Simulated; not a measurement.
# ε₂ of GeSe by PBE, LDA and r²SCAN

GeSe (space group Pnma, No. 62), with a = 10.790 Å, b = 3.820 Å and c = 4.380 Å. The same cell was run with PBE, LDA and r²SCAN on 2 × 6 × 6 k-points, for independent particles. The plot shows ε₂ for a field along the crystal's 4.38 Å period.

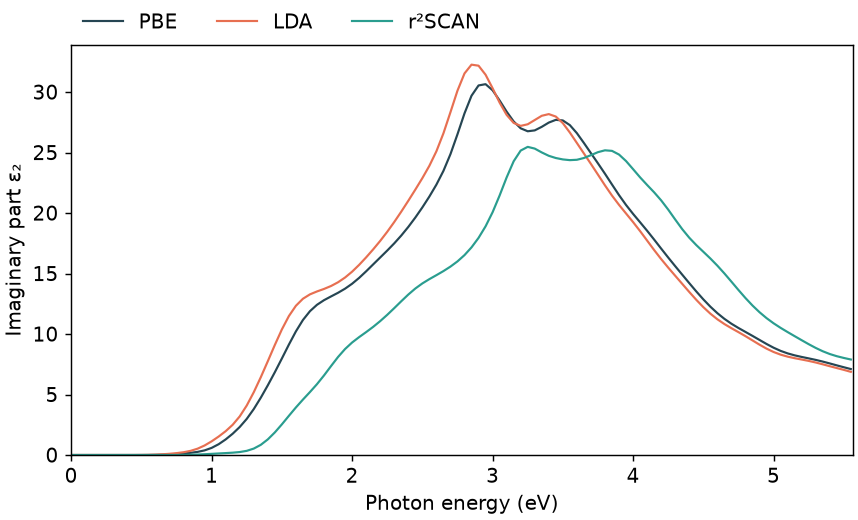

```
functional  smallest vertical gap (eV)  ε∞, field along the crystal's 4.38 Å period
       PBE                        0.73                                        18.54
       LDA                        0.68                                        19.51
    r²SCAN                        0.94                                        15.33
```

r²SCAN opens the widest vertical gap, 0.94 eV, 0.26 eV more than LDA, and has the lowest ε∞. Small bumps can be left over from the k-mesh. Local fields are left out. All of these functionals as a rule give too small a gap.

Unless a measurement is named, the values are calculated.

What the underlying runs cost (SCF and optical response, GeSe, 8 atoms, k-mesh 2×6×5, dense mesh 2×6×6), all on 4 threads of AMD EPYC 7R43 (Zen 3), shared host:

| level | cutoff | wall time |
| --- | --- | --- |
| PBE | 420 eV | 4.9 min |
| LDA | 420 eV | 4 min |
| r2SCAN | 500 eV | 6.2 min |
